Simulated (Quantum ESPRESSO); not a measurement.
Consider TiPt (Pm-3m).

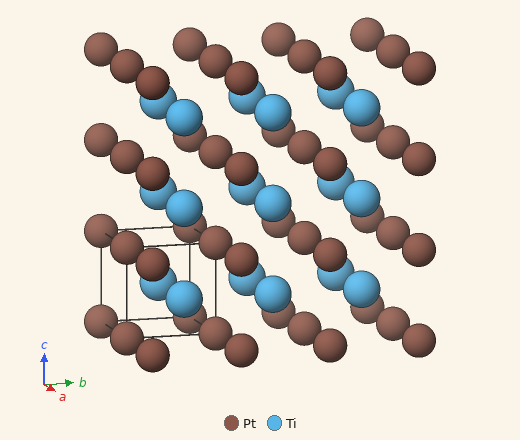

The structure (platinum brown, titanium blue). 2×3×3 cells are drawn. Some periodic images of atoms are drawn too.

```cif
data_structure
_symmetry_space_group_name_H-M 'P 1'
_symmetry_Int_Tables_number 1
_cell_length_a 3.1920
_cell_length_b 3.1920
_cell_length_c 3.1920
_cell_angle_alpha 90.000
_cell_angle_beta 90.000
_cell_angle_gamma 90.000
_cell_volume 32.52
loop_
_atom_site_label
_atom_site_type_symbol
_atom_site_fract_x
_atom_site_fract_y
_atom_site_fract_z
_atom_site_occupancy
Pt1 Pt 0.00000 0.00000 0.00000 1
Ti2 Ti 0.50000 0.50000 0.50000 1
```

Absorber: atom 2, with 8 Pt at 2.76 Å and 6 Ti at 3.19 Å (cube and octahedron, as in bcc, site symmetry m-3m). Method: Quantum ESPRESSO XSpectra, LDA, excited-electron core hole (neutral cell), 8-atom cell with 5.5 Å between holes, 5×5×5 k points, dipole transitions, Lorentzian half width 0.47 eV up to 4 eV, rising linearly to 4 eV at 25 eV, without spin-orbit coupling.

**Question.** What does the Ti K edge look like?

Main maxima up to 30 eV above the zero (height): 0.5 eV (0.38) and 16.0 eV (1.57). A K edge sees empty p states. The weak features of the first eV are p character mixed into the empty d bands; the main 4p edge lies above them. The total-energy difference is 4971.53 eV. One term is added: -22.68 eV, since the hole is spin-paired here and a spin-polarised one costs that much less in the free atom (computed apart). The photon energy is then 4948.85 eV. The tabulated edge of the element is 4966 eV. The functional leaves an error in such absolute values: in the free atom LDA prices this hole 13.2 eV below PBE (computed apart), and PBE is itself good to a few eV.

The Ti K spectrum (energy from the energy zero of the input (xe0, at the border of filled and empty states); intensity scaled to a mean of 1 over the first 20 eV; the points at xe0, where the cut of filled states can leave a spike, are interpolated):

```
E (eV)  intensity
  -2.0       0.04
  -0.5       0.13
   1.0       0.28
   2.5       0.29
   4.0       0.53
   5.5       0.58
   7.0       0.70
   8.5       0.92
  10.0       1.15
  11.5       1.31
  13.0       1.43
  14.5       1.51
  16.0       1.57
  17.5       1.49
  19.0       1.34
  20.5       1.25
  22.0       1.21
  23.5       1.18
  25.0       1.15
  26.5       1.13
  28.0       1.13
  29.5       1.15
  31.0       1.17
```

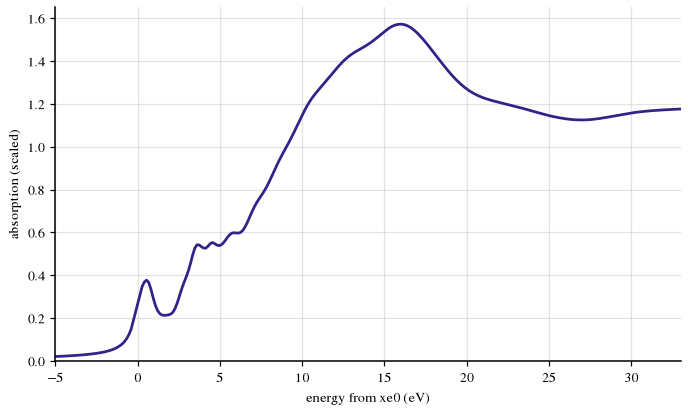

The Ti K edge.

Quadrupole 1s→3d transitions, which feed the pre-edge, are not in the dipole spectrum. The holes are only 5.5 Å apart, so the shape is probably not converged with cell size; no larger cell was run here. Lifetime broadening is put in by hand, and intensities beyond about 20 eV depend on it and on the partial waves. The structure is a published determination, not relaxed.

Run times and hardware (LDA, TiPt, cutoff 40 Ry), on shared hosts:

| program | run | atoms | k-mesh | core hole | hardware | wall time |
| --- | --- | --- | --- | --- | --- | --- |
| Quantum ESPRESSO's pw.x | SCF | 2 | 8×8×8 | – | 4 MPI ranks of Arm Neoverse V1 | 6.7 s |
| Quantum ESPRESSO's pw.x | SCF | 8 | 6×6×6 | XCH | 4 MPI ranks of Arm Neoverse V1 | 96 s |
| Quantum ESPRESSO's xspectra.x | a stored spectrum broadened anew | 8 | 5×5×5 | XCH | 1 thread of Arm Neoverse V1 | 1.7 s |

Each time is that of one step. Some steps read the files of earlier runs, which need not all be listed here.

[Banner, clock and machine lines of the logs are left out without a mark of their own.]

[Logs are printed without paths, hosts, clocks, repeated set-up lines and the standing remarks that a program may print on its own settings, such as how far it seeks lower states.]

[Hosts, paths, dates, database ids (printed as entryN), source tags and the programs' standing remarks are cut or masked in the printed files.]

[Lists of maxima count a maximum above −3 eV only where it reaches 4 % of the highest in the window and stands out from its surroundings by 2 % of it (1.5 % where it reaches 55 %); shoulders and weaker maxima are passed over, and of the rest the first, up to two pre-edge ones and the few strongest are named.]

[This study's Quantum ESPRESSO runs used version 7.5.]
